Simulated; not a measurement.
# Bi_C (−1) in a 36-atom cell of Be2C (Fm-3m), part 2 of 2

One charge state (−1) of a substitutional impurity in Be2C (Fm-3m), run in a cell of 36 host atoms with 1 C taken out and 1 Bi put in.

Plane-wave PAW DFT, LDA; relaxation and single points of a defect supercell at fixed charge in a uniform background.

So far: Set-up; Relaxation, LDA.

### Step 3. Levels and charges at this geometry

Level of this step: plane-wave PAW DFT, LDA; single point of a charged defect supercell on the structure relaxed with LDA; PAW set soft_1.

This run also reports how far each state near the gap is spread.

File qm1.point/input.yaml:

```yaml
crystal:
  checkpoint: "../qm1.relax.run"
  host: checkpoint
total_charge: -1
basis:
  ecutwfc: 420
  xc_grid: 2
hamiltonian:
  xc: lda
  pseudopotentials: { kind: paw, paw: { folder: soft_1 }, xc_functional: pbe }
kpoints:
  mp_grid: { grid: [2, 2, 2], shift: [0.5, 0.5, 0.5] }
scf:
  occupations: { method: fixed }
  max_iter: 80
output:
  forces: true
  eigenvalues: true
  charged_corrections:
    epsilon: 6.91
    static_epsilon: 13.69
    defect_position: [0.5, 0.5, 0.666667]
  eigenstates: { localisation: true }
  populations: true
  band_densities: [{ bands: [v1, v1] }, { bands: [c1, c1] }]
  write_density: true
  write_potential: true
  volumetric_format: npy
checkpoint:
  write: "../qm1.point.run"
  compress: false
  write_wavefunctions: false
  write_every: 100000
```

On the command line:

```bash
dft run input.yaml --threads 4 --pin off --max-ram 15073MiB --backend cpu --events-out ev --progress --plain --runs-dir out
```

Numbers of over 12 decimals in the logs are rounded to 6 here.

What it wrote:

```text
[...]
crystal.checkpoint: the structure is that of <dir>, a `relax` run, at its step 7: its result, under lda at a charge of -1 e; 36 atoms read, 0 with a starting moment; no density is read with it (checkpoint.read); crystal.structure_sha256 for this input is
[...]
Crystal: 36 atoms, lattice volume = 233.190 Å³
Basis set: ecut = 420 eV, 4543 PW (Γ), exchange–correlation on 90×90×128 points (8 copies of the dense FFT grid, shifted against one another)
Bands: 90, of which v1, the nominal top of the filled ones, is band 54 counted from 1 (53 counted from 0)
Symmetry: 1 space group operations
[...]
k-points: 4 of 8 (time reversal used)
[...]
SCF iter   1: F=—  HF=-16870.286974 eV  |F-HF|=—  |Δ(HF+E_count)|=         —  Δρ=8.89e-2  dr2=2.53e1  ethr=3.10e-3  ⟨swp⟩=5.8  Hψ=1544  notcnv=0  defer=133
[...]
SCF iter   9: F=-16862.327030 eV  HF=-16862.327030 eV  |F-HF|=4.55e-10  |Δ(HF+E_count)|=   3.02e-8  Δρ=1.39e-6  dr2=3.24e-9  ethr=9.26e-11  ⟨swp⟩=23.8  Hψ=3549  notcnv=0
SCF 1 converged in 9 iterations: F = -16862.327030 eV  dr2 = 3.24e-9
[...]
SCF converged after 9 iterations
Free energy (F): -16862.327030 eV
[...]
Internal energy: -16862.327030 eV  (E = F + TS)
E sigma→0 (E₀):  -16862.327030 eV
Fermi energy:    14.087954 eV
[...]
--- Forces (eV/Å), atoms counted from 1 ---
  atom   1  Be    -0.00207753    -0.00328605     0.00344515
  atom   2  Be     0.00098077    -0.00170819     0.00614157
  [... 1 atom left out ...]
  atom   4  Be     0.00059132    -0.00103426     0.00224947
  [... 2 atoms left out ...]
  atom   7  Be    -0.00234834     0.00070487    -0.00053113
  [... 5 atoms left out ...]
  atom  13  Be     0.00013123     0.00171901    -0.00434170
  [... 3 atoms left out ...]
  atom  17  Be    -0.00909231    -0.00013955    -0.00135981
  [... 4 atoms left out ...]
  atom  22  Be     0.00761565     0.00091077    -0.00027140
  [... 3 atoms left out ...]
  atom  26  Be     0.00356608    -0.00562770     0.00223329
  atom  27  C     -0.00832327    -0.00117455     0.00557048
  [... 4 atoms left out ...]
  atom  32  Be     0.00207018     0.00450879    -0.00317679
  [... 2 atoms left out ...]
  atom  35  Be    -0.00129293     0.00638316    -0.00274641
  atom  36  Bi    -0.00042895    -0.00229699    -0.00666408
  max |Σ_I F_I| component: 2.31e-6 eV/Å
--- Charged-cell corrections in eV (Makov–Payne, q = -1.000 e, ε = 6.910 of the electrons, 13.690 with the ions) ---
[...]
E_corr1          = +0.471818  (monopole, q²α_M/2εL)
  F Makov-Payne    = n/a  (the rows are of the electrons' constant alone; dft place-levels tells what screens the charge)
[...]
--- Band table (eV) ---
[...]
[... further k-points left out ...]
--- Löwdin populations: 36 sites ---
  site symbol       q [e]
     0     Be      0.5268
     1     Be      0.5454
  [... 1 atom left out ...]
     3     Be      0.5500
  [... 2 atoms left out ...]
     6     Be      0.5341
  [... 5 atoms left out ...]
    12     Be      0.5500
  [... 3 atoms left out ...]
    16     Be      0.5568
  [... 4 atoms left out ...]
    21     Be      0.5502
  [... 3 atoms left out ...]
    25     Be      0.5570
    26      C      6.2849
  [... 4 atoms left out ...]
    31     Be      0.5329
  [... 2 atoms left out ...]
    34     Be      0.5550
    35     Bi     16.9482
  spilling = 0.080154 (of n_electrons = 108.000000)
--- Band densities, each state counted as filled ---
  window                                       electrons  max residual (eV)  cut levels
  bands: [v1, v1]                               2.000000             3.0e-9           0
  bands: [c1, c1]                               2.000000             4.2e-4           0
```

Wall time 5.7 s (4 threads of Arm Neoverse V2, shared host); peak memory 0.68 GiB.

States next to the filling edge at the first k-point, on the run's own zero (eigenstates.tsv). The participation number counts the atoms that a state is spread over, of 36; bands count from 0.

| spin | band | energy (eV) | occupation | participation | largest share on | share |
| --- | --- | --- | --- | --- | --- | --- |
| both | 48 | 9.343 | 2.00 | 22.3 | C3 | 0.09 |
| both | 49 | 9.825 | 2.00 | 18.7 | C30 | 0.08 |
| both | 50 | 10.857 | 2.00 | 13.7 | Bi36 | 0.17 |
| both | 51 | 11.284 | 2.00 | 21.8 | Bi36 | 0.09 |
| both | 52 | 11.996 | 2.00 | 9.8 | C9 | 0.19 |
| both | 53 | 12.871 | 2.00 | 34.7 | Bi36 | 0.04 |
| both | 54 | 14.196 | 0.00 | 31.8 | C9 | 0.05 |
| both | 55 | 14.751 | 0.00 | 31.8 | Be35 | 0.05 |
| both | 56 | 14.812 | 0.00 | 30.5 | Be10 | 0.04 |
| both | 57 | 15.035 | 0.00 | 30.6 | Be35 | 0.06 |
| both | 58 | 15.250 | 0.00 | 28.4 | Be34 | 0.08 |

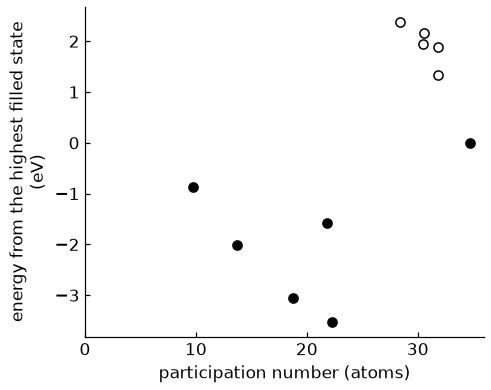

States next to the filling edge at the first k-point: energy against spread. Filled marks are occupied, open marks empty.

Löwdin populations of the atoms near the centre, and their excess over far atoms of the same element, which can also hold differences between inequivalent host sites (the log counts sites from 0):

| atom | distance from the centre (Å) | electrons | excess |
| --- | --- | --- | --- |
| Bi36 | 0.01 | 16.948 | - |
| Be32 | 2.18 | 0.533 | -0.014 |
| Be22 | 2.19 | 0.550 | 0.004 |
| Be4 | 2.19 | 0.550 | 0.004 |
| Be13 | 2.19 | 0.550 | 0.004 |
| Be26 | 2.20 | 0.557 | 0.011 |
| Be7 | 2.20 | 0.534 | -0.012 |
| Be17 | 2.20 | 0.557 | 0.010 |

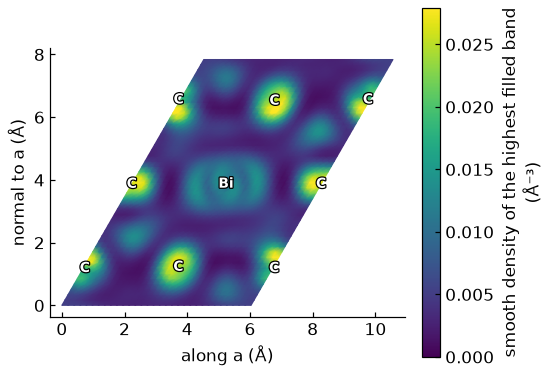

Smooth density of the highest filled band in the ac plane at fractional y = 0.500, through the centre, with atoms of C and Bi within 0.45 Å of it.

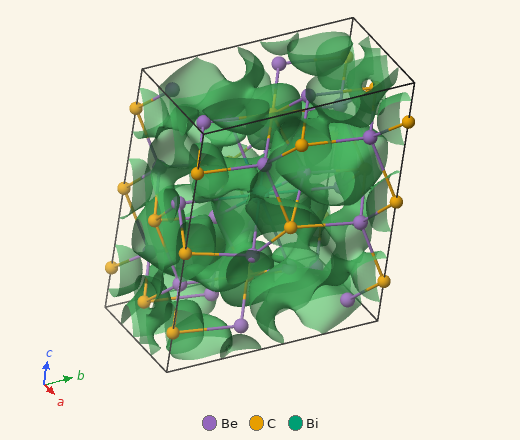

Surface of smooth density of the highest filled band = 0.0071 Å⁻³, which holds about 70 % of the integral of its size.

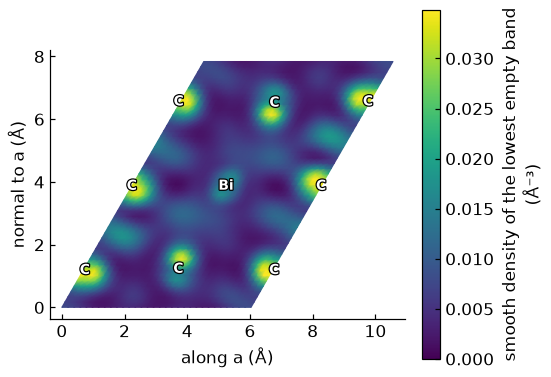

Smooth density of the lowest empty band in the ac plane at fractional y = 0.500, through the centre, with atoms of C and Bi within 0.45 Å of it.

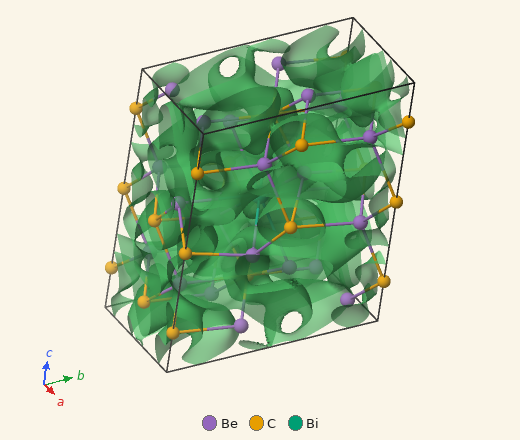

Surface of smooth density of the lowest empty band = 0.0079 Å⁻³, which holds about 70 % of the integral of its size.

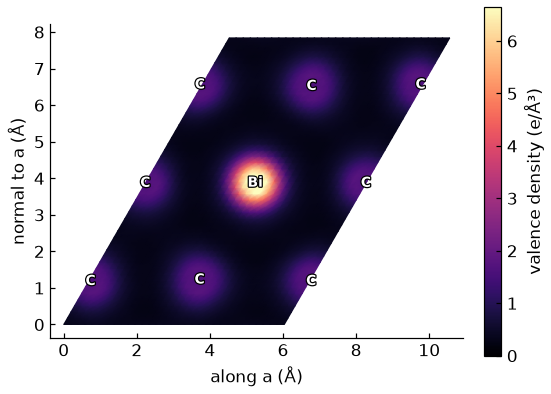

Valence density in the ac plane at fractional y = 0.500, through the centre, with atoms of C and Bi within 0.45 Å of it. It is the smooth field of the valence electrons, not physical close to the nuclei.

### Step 4. Single point

File qm1.s4/input.yaml:

```yaml
crystal:
  checkpoint: "../qm1.relax.run"
  host: checkpoint
total_charge: -1
basis:
  ecutwfc: 420
  xc_grid: 2
hamiltonian:
  xc: lda
  pseudopotentials: { kind: paw, paw: { folder: soft_1 }, xc_functional: pbe }
kpoints:
  mp_grid: { grid: [2, 2, 2], shift: [0.5, 0.5, 0.5] }
scf:
  occupations: { method: fixed }
  max_iter: 80
  eigensolver: { kind: davidson }
output:
  forces: true
  eigenvalues: true
  charged_corrections:
    epsilon: 6.91
    static_epsilon: 13.69
    defect_position: [0.5, 0.5, 0.666667]
checkpoint:
  write: "../qm1.s4.run"
  compress: false
  write_wavefunctions: false
  write_every: 100000
```

What it wrote:

```text
[...]
davidson cushion auto → on  (no smearing: the cushion is to keep the highest requested band from converging to the state above it; pin scf.eigensolver.cushion to override)
Crystal: 36 atoms, lattice volume = 233.190 Å³
Basis set: ecut = 420 eV, 4543 PW (Γ), exchange–correlation on 90×90×128 points (8 copies of the dense FFT grid, shifted against one another)
Bands: 90, of which v1, the nominal top of the filled ones, is band 54 counted from 1 (53 counted from 0)
Symmetry: 1 space group operations
[...]
k-points: 4 of 8 (time reversal used)
[...]
SCF iter   1: F=—  HF=-16870.184687 eV  |F-HF|=—  |Δ(HF+E_count)|=         —  Δρ=8.90e-2  dr2=2.53e1  ethr=1.00e-1  ⟨swp⟩=6.0  Hψ=1464  notcnv=0
[...]
SCF iter   9: F=-16862.327030 eV  HF=-16862.327030 eV  |F-HF|=2.83e-9  |Δ(HF+E_count)|=   5.27e-8  Δρ=1.86e-6  dr2=8.05e-9  ethr=4.36e-10  ⟨swp⟩=3.0  Hψ=889  notcnv=0
[...]
atom   1  Be    -0.00208202    -0.00328984     0.00343174
  atom   2  Be     0.00098139    -0.00170598     0.00615634
  [... 1 atom left out ...]
  atom   4  Be     0.00059520    -0.00103235     0.00225119
  [... 2 atoms left out ...]
  atom   7  Be    -0.00235226     0.00070464    -0.00054118
  [... 5 atoms left out ...]
  atom  13  Be     0.00012585     0.00171631    -0.00434279
  [... 3 atoms left out ...]
  atom  17  Be    -0.00909533    -0.00013865    -0.00135142
  [... 4 atoms left out ...]
  atom  22  Be     0.00761430     0.00090657    -0.00027283
  [... 3 atoms left out ...]
  atom  26  Be     0.00356876    -0.00562839     0.00224039
  atom  27  C     -0.00832943    -0.00116996     0.00557886
  [... 4 atoms left out ...]
  atom  32  Be     0.00207128     0.00450668    -0.00316248
  [... 2 atoms left out ...]
  atom  35  Be    -0.00129813     0.00637891    -0.00274892
  atom  36  Bi    -0.00042890    -0.00229731    -0.00666571
  max |Σ_I F_I| component: 7.56e-6 eV/Å
[...]
E_corr1          = +0.471818  (monopole, q²α_M/2εL)
[...]
--- Band table (eV) ---
[...]
[... further k-points left out ...]
[key lines of the parts left out:]
SCF converged after 9 iterations
Free energy (F): -16862.327030 eV
Fermi energy:    14.087954 eV
```

Run time: 5.4 s. Hardware: 4 threads; peak memory 0.72 GiB.

### Step 5. Single point

qm1.s5/input.yaml, as its differences from qm1.s4/input.yaml of step 4:

```diff
@@ -15,3 +15,3 @@
   max_iter: 80
-  eigensolver: { kind: davidson }
+  mixing: { algorithm: broyden }
 output:
@@ -24,3 +24,3 @@
 checkpoint:
-  write: "../qm1.s4.run"
+  write: "../qm1.s5.run"
   compress: false
```

What it wrote:

```text
[...]
Crystal: 36 atoms, lattice volume = 233.190 Å³
Basis set: ecut = 420 eV, 4543 PW (Γ), exchange–correlation on 90×90×128 points (8 copies of the dense FFT grid, shifted against one another)
Bands: 90, of which v1, the nominal top of the filled ones, is band 54 counted from 1 (53 counted from 0)
Symmetry: 1 space group operations
[...]
k-points: 4 of 8 (time reversal used)
[...]
SCF iter   1: F=—  HF=-16870.286974 eV  |F-HF|=—  |Δ(HF+E_count)|=         —  Δρ=8.89e-2  dr2=2.53e1  ethr=3.10e-3  ⟨swp⟩=5.8  Hψ=1544  notcnv=0  defer=133
[...]
SCF iter   9: F=-16862.327030 eV  HF=-16862.327030 eV  |F-HF|=5.46e-10  |Δ(HF+E_count)|=   4.49e-8  Δρ=2.38e-6  dr2=8.67e-9  ethr=9.26e-11  ⟨swp⟩=18.0  Hψ=2743  notcnv=0
SCF 1 converged in 9 iterations: F = -16862.327030 eV  dr2 = 8.67e-9
[...]
SCF converged after 9 iterations
[...]
atom   1  Be    -0.00207185    -0.00328100     0.00344496
  atom   2  Be     0.00096295    -0.00172630     0.00614736
  [... 1 atom left out ...]
  atom   4  Be     0.00059372    -0.00103219     0.00225305
  [... 2 atoms left out ...]
  atom   7  Be    -0.00235467     0.00069905    -0.00054095
  [... 5 atoms left out ...]
  atom  13  Be     0.00011821     0.00171826    -0.00433215
  [... 3 atoms left out ...]
  atom  17  Be    -0.00910831    -0.00011106    -0.00134931
  [... 4 atoms left out ...]
  atom  22  Be     0.00761474     0.00089755    -0.00026229
  [... 3 atoms left out ...]
  atom  26  Be     0.00359503    -0.00564335     0.00224325
  atom  27  C     -0.00832602    -0.00117582     0.00557250
  [... 4 atoms left out ...]
  atom  32  Be     0.00207434     0.00451272    -0.00316659
  [... 2 atoms left out ...]
  atom  35  Be    -0.00131217     0.00636399    -0.00276632
  atom  36  Bi    -0.00042664    -0.00229499    -0.00666759
  max |Σ_I F_I| component: 8.68e-7 eV/Å
[...]
E_corr1          = +0.471818  (monopole, q²α_M/2εL)
[...]
--- Band table (eV) ---
[...]
[... further k-points left out ...]
[key lines of the parts left out:]
Free energy (F): -16862.327030 eV
Fermi energy:    14.087959 eV
```

Wall time 4.2 s (4 threads); peak memory 0.68 GiB; 15 s of CPU time.

### Step 6. A series in threads

qm1.s0/input.yaml, as its differences from qm1.s5/input.yaml of step 5:

```diff
@@ -15,3 +15,2 @@
   max_iter: 80
-  mixing: { algorithm: broyden }
 output:
@@ -24,3 +23,3 @@
 checkpoint:
-  write: "../qm1.s5.run"
+  write: "../qm1.s0.run"
   compress: false
```

Single points on the same structure, on Arm Neoverse V2, shared host:

| setting | threads | energy less the last (eV) | largest force (eV/Å) | SCF cycles | time | peak memory (GiB) |
| --- | --- | --- | --- | --- | --- | --- |
| 1 | 1 | 0.0000 | 0.020 | 9 | 14 s | 0.45 |
| 2 | 2 | 0.0000 | 0.020 | 9 | 7.8 s | 0.53 |
| 4 | 4 | 0.0000 | 0.020 | 9 | 4.4 s | 0.68 |
| 8 | 4 | 0.0000 | 0.020 | 9 | 4.3 s | 0.68 |

### Step 7. Results

```json
{"charge": "−1", "total moment": "none, the run has no spin polarisation", "energy gained in the first finished relaxation of this state as set up": "13.28 eV, from the randomly displaced start", "largest displacement from the ideal sites": "0.36 Å", "neighbours of Bi36": "Be 2.19, Be 2.19, Be 2.19, Be 2.19, Be 2.19, Be 2.20, Be 2.20, Be 2.20 Å", "move of Bi36 off its site": "0.01 Å", "states at the filling edge": "highest filled above lowest empty"}
```

What this shows: At charge −1 the cell relaxes by 13.28 eV from its start (a figure that depends in part on that start) in its first finished relaxation; after the last one (LDA) atoms stand up to 0.36 Å from the ideal sites. The energy fell by 13.282 eV from the randomly displaced start; against the sites as typed, Be35 ends farthest off, by 0.36 Å, once the mean shift is taken out. Under LDA at a 2×2×2 shifted mesh, the highest filled level lies above the lowest empty one, over k-points or spin channels, which fixed occupations don't describe. What this leaves open: the images are only 6.0 Å apart; LDA makes the gap too small and tends to spread out bound carriers; spin–orbit coupling, which can matter with heavy atoms, is left out.

[Logs are printed without paths, hosts, clocks, repeated set-up lines and the standing remarks that a program may print on its own settings, such as how far it seeks lower states.]

[Hosts, paths, dates, database ids (printed as entryN), source tags and the programs' standing remarks are cut or masked in the printed files.]

[A defect's name tells the site on which it was built; relaxed atoms can leave that site.]

[For some hosts the program warned that the k-mesh of the response run may be too coarse for force constants and the static dielectric constant; such warnings are not shown here.]
